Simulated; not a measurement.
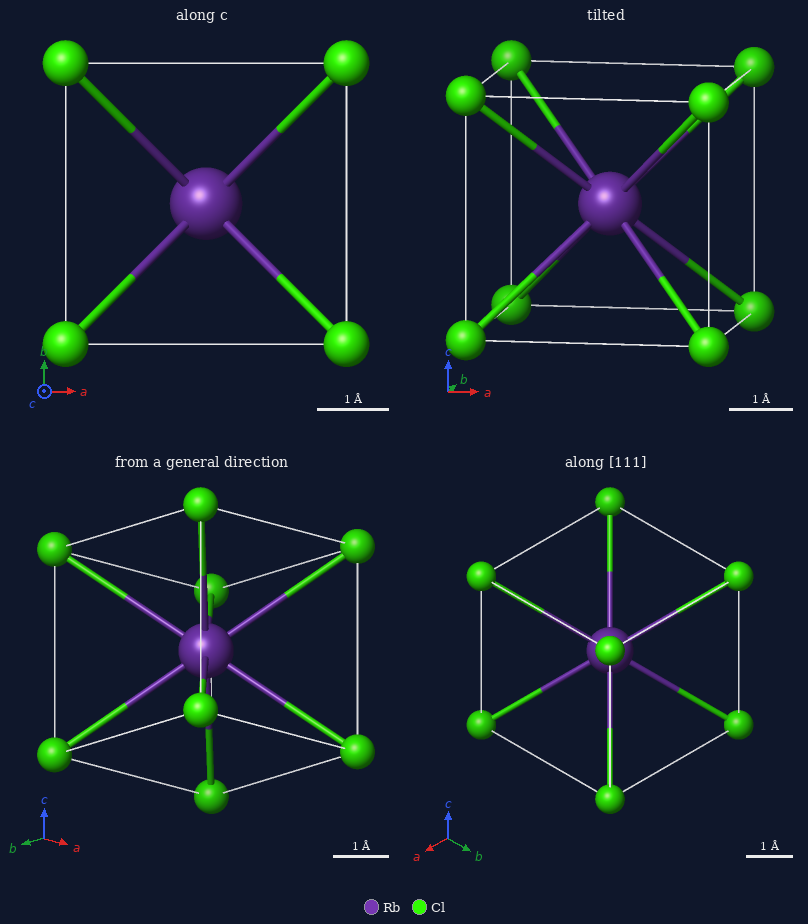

A ball-and-stick rendering, viewed along the c axis, slightly off an axis, from a general direction and along [111]. The wireframe shows the conventional unit cell.

Lattice: a = 3.962 Å, b = 3.962 Å, c = 3.962 Å, α = 90.00°, β = 90.00°, γ = 90.00°.

Bonding distances used: Cl–Rb up to 4.19 Å (cut-off distances).

What is the chemical formula?

Answer. RbCl. The cell holds 1 Rb, 1 Cl, counting shared atoms by their share.

State the space group and its number.

Answer. Pm-3m (No. 221), with Rb on 1b and Cl on 1a.

Name the structure type.

Answer. Caesium chloride (CsCl, B2) type.

Provenance: a measured structure from the Crystallography Open Database. The cell was then strained or its atoms displaced on purpose. It went into a calculation with the program.

Run time: the PBE single point behind this (2 atoms in its input) took 3.8 s of wall time on one thread of Arm Neoverse V2, with a peak memory of 0.28 GiB. The host was shared, so the time is rough. The program was a development build.
